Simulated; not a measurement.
## Charge state 0 of V_N-Sr_Al in AlN (P6_3mc)

Aim: the structure, spin and electronic states of V_N-Sr_Al in AlN (P6_3mc) with charge 0. The model is a cell of 72 host atoms with 1 site emptied and Sr put on another atom's site.

Method: plane-wave PAW DFT, r2SCAN; relaxation and single points of a defect supercell.

### 1. Starting point

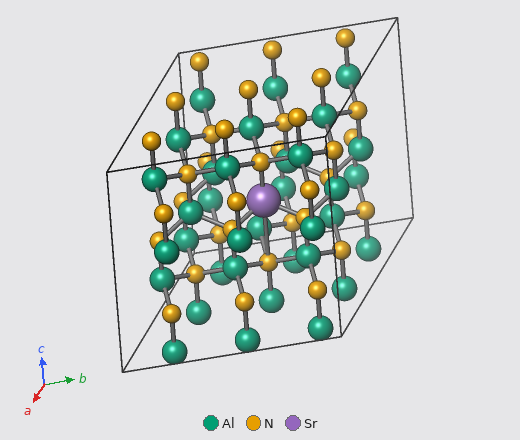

The starting structure, seen from a free direction (aluminium teal, nitrogen orange, strontium purple).

The cell holds 71 atoms: 35 Al, 35 N and 1 Sr. Its edges and angles: a = 9.320 Å, b = 9.320 Å, c = 9.956 Å, α = 90.0°, β = 90.0°, γ = 120.0°. It derives from AlN (space group P6_3mc). Nearest the centre at fractional (0.667, 0.500, 0.470): Sr57 at 0.94 Å, Al33 at 2.37 Å, N63 at 2.37 Å, Al26 at 2.39 Å, N66 at 2.39 Å, N58 at 2.39 Å, Al34 at 2.39 Å, N59 at 2.92 Å.

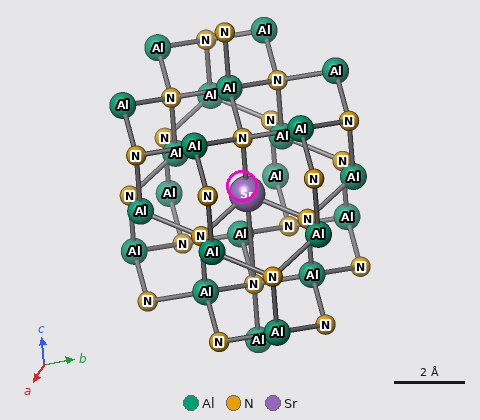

The atoms within 5 Å of the centre. A ring marks the centre wherever it is empty.

Coordinates:

```xyz
71
Lattice="9.3196 0.0000 0.0000 -4.6598 8.0710 0.0000 0.0000 0.0000 9.9565" Properties=species:S:1:pos:R:3 pbc="T T T"
Al    1.5533    0.8968    2.4852
Al    0.0000    1.7936    4.9743
N     1.5533    0.8968    4.3848
N     0.0000    1.7936    1.8957
Al    1.5533    0.8968    7.4634
Al    0.0000    1.7936    9.9525
N     1.5533    0.8968    9.3631
N     0.0000    1.7936    6.8739
Al    0.0000    3.5871    2.4852
Al   -1.5533    4.4839    4.9743
N     0.0000    3.5871    4.3848
N    -1.5533    4.4839    1.8957
Al    0.0000    3.5871    7.4634
Al   -1.5533    4.4839    9.9525
N     0.0000    3.5871    9.3631
N    -1.5533    4.4839    6.8739
Al   -1.5533    6.2774    2.4852
Al   -3.1065    7.1742    4.9743
N    -1.5533    6.2774    4.3848
N    -3.1065    7.1742    1.8957
Al   -1.5533    6.2774    7.4634
Al   -3.1065    7.1742    9.9525
N    -1.5533    6.2774    9.3631
N    -3.1065    7.1742    6.8739
Al    4.6598    0.8968    2.4852
Al    3.1065    1.7936    4.9743
N     4.6598    0.8968    4.3848
N     3.1065    1.7936    1.8957
Al    4.6598    0.8968    7.4634
Al    3.1065    1.7936    9.9525
N     4.6598    0.8968    9.3631
N     3.1065    1.7936    6.8739
Al    3.1065    3.5871    2.4852
Al    1.5533    4.4839    4.9743
N     1.5533    4.4839    1.8957
Al    3.1065    3.5871    7.4634
Al    1.5533    4.4839    9.9525
N     3.1065    3.5871    9.3631
N     1.5533    4.4839    6.8739
Al    1.5533    6.2774    2.4852
Al    0.0000    7.1742    4.9743
N     1.5533    6.2774    4.3848
N     0.0000    7.1742    1.8957
Al    1.5533    6.2774    7.4634
Al    0.0000    7.1742    9.9525
N     1.5533    6.2774    9.3631
N     0.0000    7.1742    6.8739
Al    7.7663    0.8968    2.4852
Al    6.2130    1.7936    4.9743
N     7.7663    0.8968    4.3848
N     6.2130    1.7936    1.8957
Al    7.7663    0.8968    7.4634
Al    6.2130    1.7936    9.9525
N     7.7663    0.8968    9.3631
N     6.2130    1.7936    6.8739
Al    6.2130    3.5871    2.4852
Sr    4.6598    4.4839    4.9743
N     6.2130    3.5871    4.3848
N     4.6598    4.4839    1.8957
Al    6.2130    3.5871    7.4634
Al    4.6598    4.4839    9.9525
N     6.2130    3.5871    9.3631
N     4.6598    4.4839    6.8739
Al    4.6598    6.2774    2.4852
Al    3.1065    7.1742    4.9743
N     4.6598    6.2774    4.3848
N     3.1065    7.1742    1.8957
Al    4.6598    6.2774    7.4634
Al    3.1065    7.1742    9.9525
N     4.6598    6.2774    9.3631
N     3.1065    7.1742    6.8739
```

Screening for the image-charge correction: ε∞ = (4.49, 4.49, 4.72), ε0 = (8.15, 8.15, 9.65), computed on the host (DFPT, PBEsol, on the r2SCAN cell), and a cell off the functional's own equilibrium shifts the ionic part.

The cell's shortest repeat is 9.3 Å.

### 2. Relaxation, r2SCAN

Each atom starts 0.05 Å or so off its site in a random direction: a symmetric start keeps its symmetry, and would miss off-centre moves and Jahn–Teller distortions. Forces are taken at one point at (¼, ¼, ¼).

Contents of q0.relax/input.yaml:

```yaml
crystal:
  lattice:
    - [9.31956554, 9.0e-08, 0.0]
    - [-4.65978284, 8.07098046, 0.0]
    - [0.0, 0.0, 9.95647772]
  atoms:
    - { symbol: Al, position: [0.22222222, 0.11111111, 0.24960167] }
    - { symbol: Al, position: [0.11111111, 0.22222222, 0.49960167] }
    - { symbol: "N", position: [0.22222222, 0.11111111, 0.44039833] }
    - { symbol: "N", position: [0.11111111, 0.22222222, 0.19039833] }
    - { symbol: Al, position: [0.22222222, 0.11111111, 0.74960167] }
    - { symbol: Al, position: [0.11111111, 0.22222222, 0.99960167] }
    - { symbol: "N", position: [0.22222222, 0.11111111, 0.94039833] }
    - { symbol: "N", position: [0.11111111, 0.22222222, 0.69039833] }
    - { symbol: Al, position: [0.22222222, 0.44444444, 0.24960167] }
    - { symbol: Al, position: [0.11111111, 0.55555556, 0.49960167] }
    - { symbol: "N", position: [0.22222222, 0.44444444, 0.44039833] }
    - { symbol: "N", position: [0.11111111, 0.55555556, 0.19039833] }
    - { symbol: Al, position: [0.22222222, 0.44444444, 0.74960167] }
    - { symbol: Al, position: [0.11111111, 0.55555556, 0.99960167] }
    - { symbol: "N", position: [0.22222222, 0.44444444, 0.94039833] }
    - { symbol: "N", position: [0.11111111, 0.55555556, 0.69039833] }
    - { symbol: Al, position: [0.22222222, 0.77777778, 0.24960167] }
    - { symbol: Al, position: [0.11111111, 0.88888889, 0.49960167] }
    - { symbol: "N", position: [0.22222222, 0.77777778, 0.44039833] }
    - { symbol: "N", position: [0.11111111, 0.88888889, 0.19039833] }
    - { symbol: Al, position: [0.22222222, 0.77777778, 0.74960167] }
    - { symbol: Al, position: [0.11111111, 0.88888889, 0.99960167] }
    - { symbol: "N", position: [0.22222222, 0.77777778, 0.94039833] }
    - { symbol: "N", position: [0.11111111, 0.88888889, 0.69039833] }
    - { symbol: Al, position: [0.55555556, 0.11111111, 0.24960167] }
    - { symbol: Al, position: [0.44444444, 0.22222222, 0.49960167] }
    - { symbol: "N", position: [0.55555556, 0.11111111, 0.44039833] }
    - { symbol: "N", position: [0.44444444, 0.22222222, 0.19039833] }
    - { symbol: Al, position: [0.55555556, 0.11111111, 0.74960167] }
    - { symbol: Al, position: [0.44444444, 0.22222222, 0.99960167] }
    - { symbol: "N", position: [0.55555556, 0.11111111, 0.94039833] }
    - { symbol: "N", position: [0.44444444, 0.22222222, 0.69039833] }
    - { symbol: Al, position: [0.55555556, 0.44444444, 0.24960167] }
    - { symbol: Al, position: [0.44444444, 0.55555556, 0.49960167] }
    - { symbol: "N", position: [0.44444444, 0.55555556, 0.19039833] }
    - { symbol: Al, position: [0.55555556, 0.44444444, 0.74960167] }
    - { symbol: Al, position: [0.44444444, 0.55555556, 0.99960167] }
    - { symbol: "N", position: [0.55555556, 0.44444444, 0.94039833] }
    - { symbol: "N", position: [0.44444444, 0.55555556, 0.69039833] }
    - { symbol: Al, position: [0.55555556, 0.77777778, 0.24960167] }
    - { symbol: Al, position: [0.44444444, 0.88888889, 0.49960167] }
    - { symbol: "N", position: [0.55555556, 0.77777778, 0.44039833] }
    - { symbol: "N", position: [0.44444444, 0.88888889, 0.19039833] }
    - { symbol: Al, position: [0.55555556, 0.77777778, 0.74960167] }
    - { symbol: Al, position: [0.44444444, 0.88888889, 0.99960167] }
    - { symbol: "N", position: [0.55555556, 0.77777778, 0.94039833] }
    - { symbol: "N", position: [0.44444444, 0.88888889, 0.69039833] }
    - { symbol: Al, position: [0.88888889, 0.11111111, 0.24960167] }
    - { symbol: Al, position: [0.77777778, 0.22222222, 0.49960167] }
    - { symbol: "N", position: [0.88888889, 0.11111111, 0.44039833] }
    - { symbol: "N", position: [0.77777778, 0.22222222, 0.19039833] }
    - { symbol: Al, position: [0.88888889, 0.11111111, 0.74960167] }
    - { symbol: Al, position: [0.77777778, 0.22222222, 0.99960167] }
    - { symbol: "N", position: [0.88888889, 0.11111111, 0.94039833] }
    - { symbol: "N", position: [0.77777778, 0.22222222, 0.69039833] }
    - { symbol: Al, position: [0.88888889, 0.44444444, 0.24960167] }
    - { symbol: Sr, position: [0.77777778, 0.55555556, 0.49960167] }
    - { symbol: "N", position: [0.88888889, 0.44444444, 0.44039833] }
    - { symbol: "N", position: [0.77777778, 0.55555556, 0.19039833] }
    - { symbol: Al, position: [0.88888889, 0.44444444, 0.74960167] }
    - { symbol: Al, position: [0.77777778, 0.55555556, 0.99960167] }
    - { symbol: "N", position: [0.88888889, 0.44444444, 0.94039833] }
    - { symbol: "N", position: [0.77777778, 0.55555556, 0.69039833] }
    - { symbol: Al, position: [0.88888889, 0.77777778, 0.24960167] }
    - { symbol: Al, position: [0.77777778, 0.88888889, 0.49960167] }
    - { symbol: "N", position: [0.88888889, 0.77777778, 0.44039833] }
    - { symbol: "N", position: [0.77777778, 0.88888889, 0.19039833] }
    - { symbol: Al, position: [0.88888889, 0.77777778, 0.74960167] }
    - { symbol: Al, position: [0.77777778, 0.88888889, 0.99960167] }
    - { symbol: "N", position: [0.88888889, 0.77777778, 0.94039833] }
    - { symbol: "N", position: [0.77777778, 0.88888889, 0.69039833] }
  host:
    repeats: [3, 3, 2]
    atoms:
      - { symbol: Al, position: [0.66666667, 0.33333333, 0.49920333] }
      - { symbol: Al, position: [0.33333333, 0.66666667, 0.99920333] }
      - { symbol: "N", position: [0.66666667, 0.33333333, 0.88079667] }
      - { symbol: "N", position: [0.33333333, 0.66666667, 0.38079667] }
basis:
  ecutwfc: 500
  xc_grid: 2
hamiltonian:
  xc: r2scan
  pseudopotentials: { kind: paw, paw: { folder: soft_1 } }
kpoints:
  mp_grid: { grid: [1, 1, 1], shift: [0.25, 0.25, 0.25] }
scf:
  occupations: { method: fixed }
  max_iter: 60
output:
  forces: true
  charged_corrections:
    epsilon: [4.49, 4.49, 4.72]
    static_epsilon: [8.15, 8.15, 9.65]
    defect_position: [0.666667, 0.5, 0.47]
relax:
  f_tol: 0.02
  max_steps: 80
  random_displacement: { amplitude: 0.05, seed: 8853 }
checkpoint:
  write: "../q0.relax.run"
  compress: false
  write_wavefunctions: true
  write_every: 100000
```

Run with:

```
dft run input.yaml --threads 4 --pin off --max-ram 15073MiB --backend cpu --events-out ev --progress --plain --runs-dir out
```

Numbers of over 12 decimals in the logs are rounded to 6 here.

Output:

```text
[... repeated set-up lines and file paths are left out, and long positions are rounded to six places ...]
Engine: dft, aarch64-unknown-linux-gnu
Pseudopotentials: kind: paw
Pseudopotential: Al, paw, valence charge 3, recommended cutoff 500 eV (meta_gga), soft_1/Al.paw
Pseudopotential: N, paw, valence charge 5, recommended cutoff 500 eV (meta_gga), soft_1/N.paw
Pseudopotential: Sr, paw, valence charge 10, recommended cutoff 500 eV (meta_gga), soft_1/Sr.paw
Functional definition: r2SCAN
  parameter k0 = 0.174
  parameter k1 = 0.065
  parameter a1 = 4.9479
  exchange = r2scan_x(k0 = k0, k1 = k1, a1 = a1)
  correlation = r2scan_c
Crystal: 71 atoms, lattice volume = 748.907 Å³
Basis set: ecut = 500 eV, 18913 PW (Γ), exchange–correlation on 144×144×150 points (8 copies of the dense FFT grid, shifted against one another)
Bands: 216, of which v1, the nominal top of the filled ones, is band 145 counted from 1 (144 counted from 0)
Symmetry: 1 space group operations
k-points: 1
Non-local potential: Al, projectors of the file, l = 0: 2, l = 1: 2, l = 2: 1
Non-local potential: N, projectors of the file, l = 0: 2, l = 1: 2, l = 2: 1
Non-local potential: Sr, projectors of the file, l = 0: 3, l = 1: 2, l = 2: 2
PAW form: soft (Blöchl's): semilocal exchange-correlation on the pseudo side does not see the compensation charge
PAW frozen core: Al, regenerated for the run's functional (the file was generated under x = pbe(κ = 0.804, μ = 0.219515), c = pbe(β = 0.066725))
PAW frozen core: N, regenerated for the run's functional (the file was generated under x = pbe(κ = 0.804, μ = 0.219515), c = pbe(β = 0.066725))
PAW frozen core: Sr, regenerated for the run's functional (the file was generated under x = pbe(κ = 0.804, μ = 0.219515), c = pbe(β = 0.066725))
PAW one-centre angular grid: Al, 302 points (default); XC on 160 Gauss nodes
PAW one-centre angular grid: N, 302 points (default); XC on 160 Gauss nodes
PAW one-centre angular grid: Sr, 302 points (default); XC on 160 Gauss nodes
Initial density: superposition of atomic densities (chi_scale 0.1, normalization cell, long waves kept (reshape's long-wave potential 0.38 eV rms))
Initial wavefunctions: pseudopotential atomic-orbital guess
Functional: x = r2scan, c = r2scan; τ floored in thin density (d = 2e-4 eV/Å³)
SCF iter   1: F=—  HF=-36083.097793 eV  |F-HF|=—  |Δ(HF+E_count)|=         —  Δρ=1.34e-1  dr2=1.82e2  dr2_τ=1.96e1  ethr=3.10e-3  ⟨swp⟩=6.0  Hψ=848  notcnv=0  defer=69
preconditioner: auto → Resta (q_TF=auto, 2.329 Å⁻¹)  ε∞=3.3  [insulator: Δε(μ)=3.303 eV  Ē_g=15.195 eV  n_scr=156 (ndim 8)  ℏωp=23.0 eV  f_vac=0.000  ε∞_Penn≈3.3]
SCF iter   2: F=—  HF=-36037.553442 eV  |F-HF|=—  |Δ(HF+E_count)|=    4.55e1  Δρ=4.72e-2  dr2=1.62e1  dr2_τ=3.61e0  ethr=3.10e-3  ⟨swp⟩=4.0  Hψ=387  notcnv=0  defer=69
SCF iter   3: F=—  HF=-36039.848158 eV  |F-HF|=—  |Δ(HF+E_count)|=    2.29e0  Δρ=2.32e-2  dr2=2.96e0  dr2_τ=1.93e-1  ethr=3.10e-3  ⟨swp⟩=3.0  Hψ=336  notcnv=0  defer=69
SCF iter   4: F=—  HF=-36040.081360 eV  |F-HF|=—  |Δ(HF+E_count)|=   2.33e-1  Δρ=3.80e-3  dr2=7.28e-2  dr2_τ=1.80e-2  ethr=1.02e-3  ⟨swp⟩=3.0  Hψ=371  notcnv=0  defer=69
SCF iter   5: F=—  HF=-36040.097372 eV  |F-HF|=—  |Δ(HF+E_count)|=   1.60e-2  Δρ=1.33e-3  dr2=1.33e-2  dr2_τ=2.26e-3  ethr=2.51e-5  ⟨swp⟩=3.0  Hψ=297  notcnv=0  defer=69
SCF iter   6: F=—  HF=-36040.095875 eV  |F-HF|=—  |Δ(HF+E_count)|=   1.50e-3  Δρ=4.02e-4  dr2=9.74e-4  dr2_τ=1.30e-4  ethr=4.57e-6  ⟨swp⟩=2.0  Hψ=295  notcnv=0  defer=69
SCF iter   7: F=—  HF=-36040.095571 eV  |F-HF|=—  |Δ(HF+E_count)|=   3.04e-4  Δρ=9.68e-5  dr2=6.68e-5  dr2_τ=7.82e-6  ethr=3.36e-7  ⟨swp⟩=2.0  Hψ=368  notcnv=0  defer=69
SCF iter   8: F=-36040.095576 eV  HF=-36040.095580 eV  |F-HF|=4.35e-6  |Δ(HF+E_count)|=   9.55e-6  Δρ=3.55e-5  dr2=8.55e-6  dr2_τ=1.62e-6  ethr=3.45e-9  ⟨swp⟩=5.0  Hψ=658  notcnv=0
SCF 1 converged in 8 iterations: F = -36040.095576 eV  dr2 = 8.55e-6
  greatest PAW one-centre occupation: 0.991 electrons in one spin orbital (limit 2), on the Sr atom at site 56 (counted from 0), in its partial waves of l = 0
relax step   1: F+E_penalty+E_count = -36040.09557596 eV  Δ(F+E_penalty+E_count) = +0.000e0 eV  max|allowed force component| = 1.310e1 eV/Å  Δτ_max = 0.0000 Å  (8 SCF iters, dr2 threshold 1.00e-5 eV, accepted)
[... the SCF cycles and remarks between the steps are left out from here to the last step ...]
relax step   2: F+E_penalty+E_count = -36045.86578769 eV  Δ(F+E_penalty+E_count) = -5.770e0 eV  max|allowed force component| = 4.755e0 eV/Å  Δτ_max = 0.1948 Å  (6 SCF iters, dr2 threshold 1.00e-4 eV, accepted)
relax step   3: F+E_penalty+E_count = -36048.04447039 eV  Δ(F+E_penalty+E_count) = -2.179e0 eV  max|allowed force component| = 6.617e-1 eV/Å  Δτ_max = 0.1976 Å  (6 SCF iters, dr2 threshold 1.00e-4 eV, accepted)
relax step   4: F+E_penalty+E_count = -36048.05730869 eV  Δ(F+E_penalty+E_count) = -1.284e-2 eV  max|allowed force component| = 5.274e-1 eV/Å  Δτ_max = 0.1307 Å  (6 SCF iters, dr2 threshold 2.74e-5 eV, accepted)
relax step   5: F+E_penalty+E_count = -36048.18302748 eV  Δ(F+E_penalty+E_count) = -1.257e-1 eV  max|allowed force component| = 2.176e-1 eV/Å  Δτ_max = 0.0769 Å  (6 SCF iters, dr2 threshold 1.74e-5 eV, accepted)
relax step   6: F+E_penalty+E_count = -36048.19303099 eV  Δ(F+E_penalty+E_count) = -1.000e-2 eV  max|allowed force component| = 6.852e-2 eV/Å  Δτ_max = 0.0393 Å  (5 SCF iters, dr2 threshold 8.06e-6 eV, accepted)
relax step   7: F+E_penalty+E_count = -36048.19411535 eV  Δ(F+E_penalty+E_count) = -1.084e-3 eV  max|allowed force component| = 2.316e-2 eV/Å  Δτ_max = 0.0095 Å  (5 SCF iters, dr2 threshold 4.66e-7 eV, accepted)
SCF iter   1: F=—  HF=-36048.194690 eV  |F-HF|=—  |Δ(HF+E_count)|=         —  Δρ=9.00e-5  dr2=7.37e-5  dr2_τ=2.59e-4  ethr=2.59e-7  ⟨swp⟩=5.0  Hψ=427  notcnv=0  defer=69
SCF iter   2: F=—  HF=-36048.194184 eV  |F-HF|=—  |Δ(HF+E_count)|=   5.06e-4  Δρ=4.48e-5  dr2=1.55e-5  dr2_τ=7.98e-7  ethr=2.54e-8  ⟨swp⟩=2.0  Hψ=369  notcnv=0  defer=66
SCF iter   3: F=—  HF=-36048.194181 eV  |F-HF|=—  |Δ(HF+E_count)|=   3.24e-6  Δρ=1.47e-5  dr2=1.46e-6  dr2_τ=3.03e-7  ethr=5.34e-9  ⟨swp⟩=2.0  Hψ=295  notcnv=0  defer=66
SCF iter   4: F=-36048.194181 eV  HF=-36048.194181 eV  |F-HF|=2.58e-8  |Δ(HF+E_count)|=   9.12e-9  Δρ=4.37e-6  dr2=9.39e-8  dr2_τ=9.48e-9  ethr=3.45e-11  ⟨swp⟩=4.0  Hψ=804  notcnv=0
SCF 8 converged in 4 iterations: F = -36048.194181 eV  dr2 = 9.39e-8
relax step   8: F+E_penalty+E_count = -36048.19418062 eV  Δ(F+E_penalty+E_count) = -6.527e-5 eV  max|allowed force component| = 1.385e-2 eV/Å  Δτ_max = 0.0022 Å  (4 SCF iters, accepted)
NSCF: frozen V_eff on 1 k-points
the band table was solved once a step of the walk had ended and its energy, with any forces and stress, was formed, with the checks that follow a solve (1225 applications of the Hamiltonian). They found nothing against the state; [...]
iter 1 solved again at ethr=3.23e-11 eV; its pass at ethr=3.10e-3 eV (dr2=9.38e-8 eV) is discarded
SCF iter   1: F=—  HF=-36048.194181 eV  |F-HF|=—  |Δ(HF+E_count)|=         —  Δρ=4.37e-6  dr2=9.40e-8  dr2_τ=9.49e-9  ethr=3.23e-11  ⟨swp⟩=1.0  Hψ=602  notcnv=0
SCF iter   2: F=-36048.194181 eV  HF=-36048.194181 eV  |F-HF|=1.35e-8  |Δ(HF+E_count)|=   2.77e-8  Δρ=2.43e-6  dr2=3.04e-8  dr2_τ=1.81e-9  ethr=3.23e-11  ⟨swp⟩=4.0  Hψ=514  notcnv=0
SCF 9 converged in 2 iterations: F = -36048.194181 eV  dr2 = 3.04e-8
NSCF: frozen V_eff on 1 k-points
the band table was solved once a step of the walk had ended and its energy, with any forces and stress, was formed, with the checks that follow a solve (783 applications of the Hamiltonian). They found nothing against the state; [...]
SCF converged after 2 iterations
Free energy (F): -36048.194181 eV
Harris-Foulkes:  -36048.194181 eV  (|F-HF|=1.35e-8)
Internal energy: -36048.194181 eV  (E = F + TS)
E sigma→0 (E₀):  -36048.194181 eV
Fermi energy:    8.240651 eV
--- Per-component energies (eV) ---
  E_band       = 365.998189
  E_kinetic    = 5775.757653
  E_local      = -8046.958923  (includes V_loc(G=0)·N_el)
  E_nonlocal   = 1763.866100
  E_hartree    = 2928.313882
  E_xc         = -3541.813233
  E_vxc        = -4305.432404  (∫ρ·V_xc dr)
  E_paw        = -23888.422064  (= ΣΔE_a)
  E_vpaw       = -907.112328  (= ΣTr[D̂ρ^β])
  E_aug_tail   = 0.000349  (compensation charges beyond the density's cutoff)
  E_vtau       = 229.250039  (kinetic-family band-sum trace: ∫τ·v_τ [+ j·A + Jᵃ·Aᵃ] dr)
  E_ewald      = -11035.653358
  E_core_change = -3.284588  (= ΣΔE_core)
  E_smearing   = -0.000000  (= −TS)
  E_closure    = -0.000000  (closes the sum)
  Σ components = -36048.194181   (vs F -36048.194181, Δ=0.00e0)
--- Forces (eV/Å), atoms counted from 1 ---
  atom   1  Al     0.00004700     0.00016567     0.00100840
  atom   2  Al     0.00225802    -0.00066720     0.00016048
  [... 23 atoms left out ...]
  atom  26  Al     0.00232435     0.00146989     0.00099486
  [... 6 atoms left out ...]
  atom  33  Al     0.00017405    -0.00004748     0.01076569
  atom  34  Al     0.00331736     0.00191588     0.00142204
  [... 1 atom left out ...]
  atom  36  Al     0.00004370     0.00000955     0.00033681
  [... 20 atoms left out ...]
  atom  57  Sr    -0.01375898    -0.00610549    -0.00214841
  atom  58  N      0.00198756    -0.00146650    -0.00013584
  atom  59  N      0.00387991     0.00144965    -0.00787171
  [... 3 atoms left out ...]
  atom  63  N      0.00203340     0.00164424     0.00134252
  atom  64  Al    -0.00096966    -0.00050823     0.00076740
  [... 1 atom left out ...]
  atom  66  N      0.00093367     0.00367253    -0.00014561
  [... 5 atoms left out ...]
  max |Σ_I F_I| component: 1.42e-2 eV/Å
--- Band table (eV) ---
  k-point 0: bands = ["-25.6560", "-8.6552", "-8.5105", "-8.4623", [... 208 left out ...] "17.8940", "17.9201", "17.9931", "18.0543"]
--- Relaxed structure (8 steps of the walk, 8 accepted, 0 SCFs on fresh bases) ---
  F+E_penalty+E_count = -36048.19418062 eV   max|allowed force component| = 1.385e-2 eV/Å
  atoms:
    - { symbol: Al, position: [0.218427, 0.108357, 0.249417] }
    - { symbol: Al, position: [0.107857, 0.220249, 0.497831] }
    [... 23 atoms left out ...]
    - { symbol: Al, position: [0.434657, 0.217941, 0.496651] }
    [... 6 atoms left out ...]
    - { symbol: Al, position: [0.545602, 0.439292, 0.235146] }
    - { symbol: Al, position: [0.434276, 0.549031, 0.496425] }
    [... 1 atom left out ...]
    - { symbol: Al, position: [0.554522, 0.443747, 0.761112] }
    [... 20 atoms left out ...]
    - { symbol: Sr, position: [0.750737, 0.543688, 0.494029] }
    - { symbol: N, position: [0.905413, 0.429942, 0.429001] }
    - { symbol: N, position: [0.774456, 0.553927, 0.195598] }
    [... 3 atoms left out ...]
    - { symbol: N, position: [0.778448, 0.555668, 0.727701] }
    - { symbol: Al, position: [0.892236, 0.784392, 0.245129] }
    [... 1 atom left out ...]
    - { symbol: N, position: [0.906767, 0.811598, 0.428195] }
    [... 5 atoms left out ...]
```

It took 1.7 min on 4 threads of Arm Neoverse V2, shared host; peak memory 1.6 GiB; 6.5 min of CPU time.

(Part 1 of 2 ends here.)

[Logs are printed without paths, hosts, clocks, repeated set-up lines and the standing remarks that a program may print on its own settings, such as how far it seeks lower states.]

[Hosts, paths, dates, database ids (printed as entryN), source tags and the programs' standing remarks are cut or masked in the printed files.]

[A defect's name tells the site on which it was built; relaxed atoms can leave that site.]

[For some hosts the program warned that the k-mesh of the response run may be too coarse for force constants and the static dielectric constant; such warnings are not shown here.]
